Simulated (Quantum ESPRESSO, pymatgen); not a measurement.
**ZnF2: is the PBE cell converged?**

A determination of ZnF2 (doi:10.1107/S0108768100017353, 2001; from the Crystallography Open Database) has the symmetry P4_2/mnm by its coordinates and, in the standard setting, a = 4.7038 Å, c = 3.1336 Å, at 293 K. Of 2 other database entries left by a screen for date, conditions and known doubts (one for each paper, copies merged, outliers from papers on other subjects dropped), 2 agree within 0.3 % on the edges; their volumes differ by 0.0 to +0.1 %. The calculations give a static lattice, without the thermal and zero-point expansion that the measured cell holds, so a cell somewhat smaller than measured can be the better one. The base settings aren't converged: a higher cutoff moves the PBE volume by +0.7 %. Before PBE is judged against this, how far do numerical settings move its result?

Program: Quantum ESPRESSO 7.5. Level of theory: plane-wave DFT, scalar-relativistic, without spin-orbit coupling; levels PBE, program as each step says. Results are calculated unless marked as measured.

## (1) Set-up

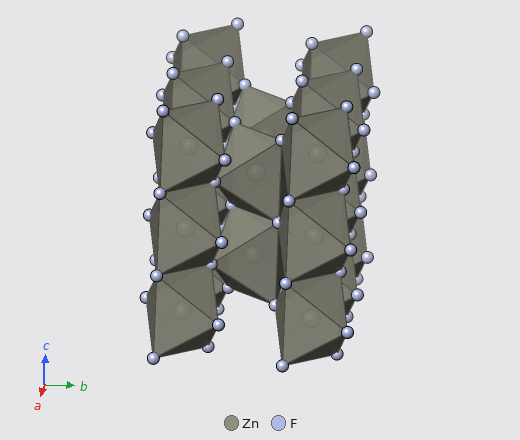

The starting structure, seen slightly off an axis (zinc grey, fluorine light blue). 2×1×2 cells are drawn. Some periodic images of atoms are drawn too.

## (2) PBE, the base run (Quantum ESPRESSO, GBRV 1.5 ultrasoft)

The work starts with PBE at the base settings of this series. The cutoff is 544 eV.

Input file pw.in:

```
&control
  calculation = 'vc-relax'
  pseudo_dir = './'
  outdir = './tmp'
  disk_io = 'none'
  tstress = .true.
  tprnfor = .true.
  forc_conv_thr = 3.89e-04
  etot_conv_thr = 1.0e-4
  nstep = 60
/
&system
  ibrav = 0
  nat = 6
  ntyp = 2
  ecutwfc = 40
  ecutrho = 240
  occupations = 'smearing'
  smearing = 'fd'
  degauss = 0.00367
/
&electrons
  conv_thr = 3.0e-08
  mixing_beta = 0.4
  electron_maxstep = 120
/
&ions
/
&cell
  press_conv_thr = 0.15
/
ATOMIC_SPECIES
  Zn 65.380 zn_pbe_v1.uspp.F.UPF
  F 18.998 f_pbe_v1.4.uspp.F.UPF
CELL_PARAMETERS angstrom
  4.70380000 0.00000000 0.00000000
  0.00000000 4.70380000 0.00000000
  0.00000000 0.00000000 3.13360000
ATOMIC_POSITIONS crystal
  Zn 0.00000000 0.00000000 0.00000000
  Zn 0.50000000 0.50000000 0.50000000
  F 0.30350000 0.30350000 0.00000000
  F 0.19650000 0.80350000 0.50000000
  F 0.69650000 0.69650000 0.00000000
  F 0.80350000 0.19650000 0.50000000
K_POINTS automatic
  6 6 9 0 0 0
```

Launch:

```
> OMP_NUM_THREADS=1 mpirun -n 4 pw.x -nk 4 -in pw.in > pw.x.log
```

The program printed:

```text
Program PWSCF v.7.5 starts

     This program is part of the open-source Quantum ESPRESSO suite
     for quantum simulation of materials; please cite
         "P. Giannozzi et al., J. Phys.:Condens. Matter 21 395502 (2009);
         "P. Giannozzi et al., J. Phys.:Condens. Matter 29 465901 (2017);
         "P. Giannozzi et al., J. Chem. Phys. 152 154105 (2020);
          URL
     in publications or presentations arising from this work. More details at

     Parallel version (MPI & OpenMP), running on       4 processor cores
     Number of MPI processes:                 4
     Threads/MPI process:                     1

     MPI processes distributed on     1 nodes
     110593 MiB available memory on the printing compute node when the environment starts

     Current dimensions of program PWSCF are:
     Max number of different atomic species (ntypx) = 10
     Max number of k-points (npk) =  40000
     Max angular momentum in pseudopotentials (lmaxx) =  4
     Message from routine setup:
     using ibrav=0 with symmetry is DISCOURAGED, use correct ibrav instead

     K-points division:     npool     =       4
     Subspace diagonalization in iterative solution of the eigenvalue problem:
     a serial algorithm will be used

     G-vector sticks info
     --------------------
     sticks:   dense  smooth     PW     G-vecs:    dense   smooth      PW
     Sum        1489    1005    305                29285    15955    2717

     Using Slab Decomposition

     bravais-lattice index     =            0
     lattice parameter (alat)  =       8.8889  a.u.
     unit-cell volume          =     467.8836 (a.u.)^3
     number of atoms/cell      =            6
     number of atomic types    =            2
     number of electrons       =        68.00
     number of Kohn-Sham states=           41
     kinetic-energy cutoff     =      40.0000  Ry
     charge density cutoff     =     240.0000  Ry
     scf convergence threshold =      3.0E-08
     mixing beta               =       0.4000
     number of iterations used =            8  plain     mixing
     energy convergence thresh.=      1.0E-04
     force convergence thresh. =      3.9E-04
     press convergence thresh. =      1.5E-01
     Exchange-correlation=  SLA  PW   PBX  PBC
                           (   1   4   3   4   0   0   0)
     nstep                     =           60

     celldm(1)=   8.888894  celldm(2)=   0.000000  celldm(3)=   0.000000
     celldm(4)=   0.000000  celldm(5)=   0.000000  celldm(6)=   0.000000

     crystal axes: (cart. coord. in units of alat)
               a(1) = (   1.000000   0.000000   0.000000 )
               a(2) = (   0.000000   1.000000   0.000000 )
               a(3) = (   0.000000   0.000000   0.666185 )

     reciprocal axes: (cart. coord. in units 2 pi/alat)
               b(1) = (  1.000000  0.000000  0.000000 )
               b(2) = (  0.000000  1.000000  0.000000 )
               b(3) = (  0.000000  0.000000  1.501085 )

     PseudoPot. # 1 for Zn read from file:
     ./zn_pbe_v1.uspp.F.UPF
     Pseudo is Ultrasoft, Zval = 20.0
     Generated by new atomic code, or converted to UPF format
     Using radial grid of  943 points,  6 beta functions with:
                l(1) =   0
                l(2) =   0
                l(3) =   1
                l(4) =   1
                l(5) =   2
                l(6) =   2
     Q(r) pseudized with  8 coefficients,  rinner =    1.100   1.100   1.100
                                                       1.100   1.100

     PseudoPot. # 2 for F  read from file:
     ./f_pbe_v1.4.uspp.F.UPF
     Pseudo is Ultrasoft, Zval =  7.0
     Generated by new atomic code, or converted to UPF format
     Using radial grid of  799 points,  4 beta functions with:
                l(1) =   0
                l(2) =   0
                l(3) =   1
                l(4) =   1
     Q(r) pseudized with  8 coefficients,  rinner =    0.950   0.950   0.950

     atomic species   valence    mass     pseudopotential
     Zn               20.00    65.38000     Zn( 1.00)
     F                 7.00    18.99800     F ( 1.00)

     16 Sym. Ops., with inversion, found ( 8 have fractional translation)

   Cartesian axes

     site n.     atom                  positions (alat units)
         1        Zn     tau(   1) = (   0.0000000   0.0000000   0.0000000  )
         2        Zn     tau(   2) = (   0.5000000   0.5000000   0.3330924  )
         3        F      tau(   3) = (   0.3035000   0.3035000   0.0000000  )
         4        F      tau(   4) = (   0.1965000   0.8035000   0.3330924  )
         5        F      tau(   5) = (   0.6965000   0.6965000   0.0000000  )
         6        F      tau(   6) = (   0.8035000   0.1965000   0.3330924  )

     number of k points=    50  Fermi-Dirac smearing, width (Ry)=  0.0037
     [... k-point list left out ...]

     Dense  grid:    29285 G-vectors     FFT dimensions: (  48,  48,  30)

     Smooth grid:    15955 G-vectors     FFT dimensions: (  36,  36,  24)

     Estimated max dynamical RAM per process >      64.89 MB

     Estimated total dynamical RAM >     238.13 MB

     Initial potential from superposition of free atoms

     starting charge      67.9997, renormalised to      68.0000
     Starting wfcs are   42 randomized atomic wfcs

[...]
celldm(1)=   8.888894  celldm(2)=   0.000000  celldm(3)=   0.000000
     celldm(4)=   0.000000  celldm(5)=   0.000000  celldm(6)=   0.000000

     crystal axes: (cart. coord. in units of alat)
               a(1) = (   1.016740   0.000000   0.000000 )
               a(2) = (   0.000000   1.016740   0.000000 )
               a(3) = (   0.000000   0.000000   0.675775 )

     reciprocal axes: (cart. coord. in units 2 pi/alat)
               b(1) = (  0.983536  0.000000  0.000000 )
               b(2) = (  0.000000  0.983536  0.000000 )
               b(3) = (  0.000000  0.000000  1.479783 )

     PseudoPot. # 1 for Zn read from file:
     ./zn_pbe_v1.uspp.F.UPF
     Pseudo is Ultrasoft, Zval = 20.0
     Generated by new atomic code, or converted to UPF format
     Using radial grid of  943 points,  6 beta functions with:
[...]
l(6) =   2
     Q(r) pseudized with  8 coefficients,  rinner =    1.100   1.100   1.100
                                                       1.100   1.100

     PseudoPot. # 2 for F  read from file:
     ./f_pbe_v1.4.uspp.F.UPF
     Pseudo is Ultrasoft, Zval =  7.0
     Generated by new atomic code, or converted to UPF format
     Using radial grid of  799 points,  4 beta functions with:
                l(1) =   0
                l(2) =   0
                l(3) =   1
                l(4) =   1
     Q(r) pseudized with  8 coefficients,  rinner =    0.950   0.950   0.950

     atomic species   valence    mass     pseudopotential
     Zn               20.00    65.38000     Zn( 1.00)
     F                 7.00    18.99800     F ( 1.00)

     16 Sym. Ops., with inversion, found ( 8 have fractional translation)

   Cartesian axes

     site n.     atom                  positions (alat units)
         1        Zn     tau(   1) = (   0.0000000   0.0000000   0.0000000  )
         2        Zn     tau(   2) = (   0.5083699   0.5083699   0.3378873  )
         3        F      tau(   3) = (   0.3090674   0.3090674  -0.0000000  )
         4        F      tau(   4) = (   0.1993025   0.8174373   0.3378873  )
         5        F      tau(   5) = (   0.7076723   0.7076723   0.0000000  )
         6        F      tau(   6) = (   0.8174373   0.1993025   0.3378873  )

     number of k points=    50  Fermi-Dirac smearing, width (Ry)=  0.0037
     [... k-point list left out ...]

     Dense  grid:    30777 G-vectors     FFT dimensions: (  48,  48,  30)

     Smooth grid:    16777 G-vectors     FFT dimensions: (  40,  40,  30)

     Estimated max dynamical RAM per process >      68.11 MB

     Estimated total dynamical RAM >     249.88 MB

     Initial potential from superposition of free atoms

     starting charge      67.9997, renormalised to      68.0000
     Starting wfcs are   42 randomized atomic wfcs

[...]
per-process dynamical memory:    47.1 Mb

     Self-consistent Calculation

[...]
total energy              =   -1117.95372879 Ry
[...]
iteration #  7     ecut=    40.00 Ry     beta= 0.40
     Davidson diagonalization with overlap
     ethr =  5.80E-09,  avg # of iterations =  2.0

     total cpu time spent up to now is      141.8 secs

     total energy              =   -1117.95373012 Ry
     estimated scf accuracy    <       0.00000199 Ry

     iteration #  8     ecut=    40.00 Ry     beta= 0.40
     Davidson diagonalization with overlap
     ethr =  2.93E-09,  avg # of iterations =  2.0

     total cpu time spent up to now is      143.7 secs

     total energy              =   -1117.95373047 Ry
     estimated scf accuracy    <       0.00000003 Ry

     iteration #  9     ecut=    40.00 Ry     beta= 0.40
     Davidson diagonalization with overlap
     ethr =  4.43E-11,  avg # of iterations =  2.0

     total cpu time spent up to now is      146.0 secs

     total energy              =   -1117.95373049 Ry
     estimated scf accuracy    <          8.7E-09 Ry

     iteration # 10     ecut=    40.00 Ry     beta= 0.40
     Davidson diagonalization with overlap
     ethr =  1.28E-11,  avg # of iterations =  2.0

     total cpu time spent up to now is      148.3 secs

     total energy              =   -1117.95373049 Ry
     estimated scf accuracy    <          6.0E-10 Ry

     iteration # 11     ecut=    40.00 Ry     beta= 0.40
     Davidson diagonalization with overlap
     ethr =  8.84E-13,  avg # of iterations =  2.0

     total cpu time spent up to now is      150.1 secs

     End of self-consistent calculation
     [... eigenvalues left out ...]
     the Fermi energy is     5.7100 ev

!    total energy              =   -1117.95373049 Ry
     estimated scf accuracy    <          2.2E-11 Ry
     smearing contrib. (-TS)   =      -0.00000000 Ry
     internal energy E=F+TS    =   -1117.95373049 Ry

     The total energy is F=E-TS. E is the sum of the following terms:
     one-electron contribution =    -945.38387242 Ry
     hartree contribution      =     500.47400995 Ry
     xc contribution           =    -122.12398057 Ry
     ewald contribution        =    -550.91988746 Ry

     convergence has been achieved in  11 iterations

     Forces acting on atoms (cartesian axes, Ry/au):

[...]
atom    2 type  1   force =     0.00000000    0.00000000   -0.00000000
     atom    3 type  2   force =     0.00000475    0.00000475    0.00000000
     atom    4 type  2   force =    -0.00000475    0.00000475   -0.00000000
     atom    5 type  2   force =    -0.00000475   -0.00000475    0.00000000
     atom    6 type  2   force =     0.00000475   -0.00000475    0.00000000

     Total force =     0.000013     Total SCF correction =     0.000002
     SCF correction compared to forces is large: reduce conv_thr to get better values

     Computing stress (Cartesian axis) and pressure

          total   stress  (Ry/bohr**3)                   (kbar)     P=        4.34
   0.00003046   0.00000000   0.00000000            4.48        0.00        0.00
   0.00000000   0.00003046   0.00000000            0.00        4.48        0.00
   0.00000000   0.00000000   0.00002753            0.00        0.00        4.05

     Message from routine punch:
     Nothing written, as per user request (disk_io='none')

     [... timings left out ...]
=------------------------------------------------------------------------------=
   JOB DONE.
=------------------------------------------------------------------------------=
```

Run time: 2.5 min. Hardware: 4 MPI ranks of Intel Xeon Platinum 8259CL at 2.50GHz (Skylake/Cascade Lake), shared host; peak memory 0.44 GiB; 10 min of CPU time.

Step by step:

```csv
step,energy less that of the first step (eV),largest force (eV/Å),volume (Å³)
1,0.0000,0.0519,69.33
2,-0.0522,0.0065,71.43
3,-0.0597,0.0309,72.79
4,-0.0599,0.0246,72.65
5,-0.0600,0.0169,72.61
6,-0.0602,0.0066,72.62
7,-0.0602,0.0001,72.68
8,-0.0602,0.0002,72.71
9,-0.0602,0.0003,72.70
10,-0.0602,0.0004,72.71
11,-0.0742,0.0002,72.71
```

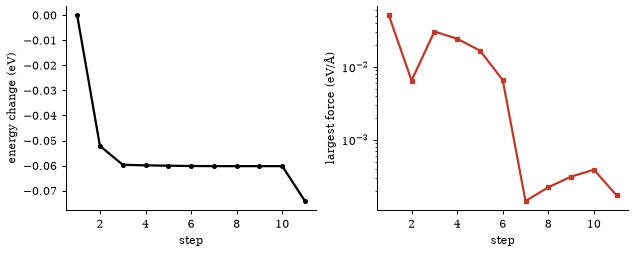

Energy and largest force along the relaxation.

```csv
"conventional cell, symmetrised",before,after,change
a (Å),4.704,4.783,+1.7 %
b (Å),4.704,4.783,+1.7 %
c (Å),3.134,3.179,+1.4 %
volume (Å³/atom),11.56,12.12,+4.9 %
```

The relaxed structure:

```
CELL_PARAMETERS angstrom
4.78254 0.00000 0.00000
0.00000 4.78254 0.00000
0.00000 0.00000 3.17871
ATOMIC_POSITIONS crystal
Zn 0.00000 0.00000 0.00000
Zn 0.50000 0.50000 0.50000
F 0.30398 0.30398 0.00000
F 0.19602 0.80398 0.50000
F 0.69602 0.69602 0.00000
F 0.80398 0.19602 0.50000
```

Quantum ESPRESSO ends a cell relaxation with one calculation on a basis chosen anew, whose energy isn't comparable with those of the walk. The program keeps the symmetry of the start, so no distortion to lower symmetry was tested.

Conventional cell: a = 4.7825 Å (+1.67 %), c = 3.1787 Å (+1.44 %); volume 12.118 Å³ an atom.

The last calculation, on a fresh basis, leaves +0.43 GPa. That residue limits the comparison, and a cutoff test may show a larger error.

PBE: volume error +4.9 %.

## (3) PBE, cutoff 735 eV

This run takes the base input with another plane-wave cutoff, for wavefunctions and density alike. Stress converges more slowly with the basis than energy does, so cells feel a low cutoff first.

pw.in: that of step 2 with these lines changed.

```diff
@@ -15,4 +15,4 @@
   ntyp = 2
-  ecutwfc = 40
-  ecutrho = 240
+  ecutwfc = 54
+  ecutrho = 324
   occupations = 'smearing'
```

The program printed:

```text
[banner, memory and clock lines left out]
Program PWSCF v.7.5 starts

          URL

     Message from routine setup:
     using ibrav=0 with symmetry is DISCOURAGED, use correct ibrav instead

     G-vector sticks info

     bravais-lattice index     =            0
     lattice parameter (alat)  =       8.8889  a.u.
     unit-cell volume          =     467.8836 (a.u.)^3
     number of atoms/cell      =            6
[...]
Total force =     0.000132     Total SCF correction =     0.000001

     Computing stress (Cartesian axis) and pressure

          total   stress  (Ry/bohr**3)                   (kbar)     P=        0.84
[...]
0.00000000   0.00000597   0.00000000            0.00        0.88        0.00
   0.00000000   0.00000000   0.00000517            0.00        0.00        0.76

     Message from routine punch:
     Nothing written, as per user request (disk_io='none')

     [... timings left out ...]
[key lines of the parts left out:]
!    total energy              =   -1117.95899049 Ry
the Fermi energy is     5.5917 ev
convergence has been achieved in  11 iterations
```

The job ended after 4.2 min (4 MPI ranks; peak memory 0.57 GiB; 17 min of CPU time).

Conventional cell: a = 4.7971 Å (+1.98 %), c = 3.1802 Å (+1.49 %); volume 12.197 Å³ an atom.

PBE, cutoff 735 eV: volume error +5.6 %, against +4.9 % for PBE; the edges move by 0.30 % at most.

## (4) PBE, k-mesh 4×4×7

This run takes the base input with another k-mesh, to see whether the cell has converged in Brillouin-zone sampling.

pw.in: that of step 3 with these lines changed.

```diff
@@ -15,4 +15,4 @@
   ntyp = 2
-  ecutwfc = 54
-  ecutrho = 324
+  ecutwfc = 40
+  ecutrho = 240
   occupations = 'smearing'
@@ -46,2 +46,2 @@
 K_POINTS automatic
-  6 6 9 0 0 0
+  4 4 7 0 0 0
```

The program printed:

```text
[banner, memory and clock lines left out]
Program PWSCF v.7.5 starts

          URL

     Message from routine setup:
     using ibrav=0 with symmetry is DISCOURAGED, use correct ibrav instead

     G-vector sticks info

     bravais-lattice index     =            0
     lattice parameter (alat)  =       8.8889  a.u.
     unit-cell volume          =     467.8836 (a.u.)^3
     number of atoms/cell      =            6
[...]
SCF correction compared to forces is large: reduce conv_thr to get better values

     Computing stress (Cartesian axis) and pressure

          total   stress  (Ry/bohr**3)                   (kbar)     P=        4.23
[...]
0.00000000   0.00002961   0.00000000            0.00        4.36        0.00
   0.00000000   0.00000000   0.00002711            0.00        0.00        3.99

     Message from routine punch:
     Nothing written, as per user request (disk_io='none')

     [... timings left out ...]
[key lines of the parts left out:]
!    total energy              =   -1117.95373452 Ry
the Fermi energy is     5.7071 ev
convergence has been achieved in  11 iterations
```

Wall time 1.7 min (4 MPI ranks); peak memory 0.4 GiB.

Conventional cell: a = 4.7831 Å (+1.69 %), c = 3.1785 Å (+1.43 %); volume 12.119 Å³ an atom.

The last calculation, on a fresh basis, leaves +0.42 GPa. That residue limits the comparison, and a cutoff test may show a larger error.

PBE, k-mesh 4×4×7: volume error +4.9 %, against +4.9 % for PBE; the edges move by 0.01 % at most.

[end of part 1 of 2]

[Logs are printed without paths, hosts, clocks, repeated set-up lines and the standing remarks that a program may print on its own settings, such as how far it seeks lower states.]

[Hosts, paths, dates, database ids (printed as entryN), source tags and the programs' standing remarks are cut or masked in the printed files.]

[Quantum ESPRESSO's closing line is left out.]
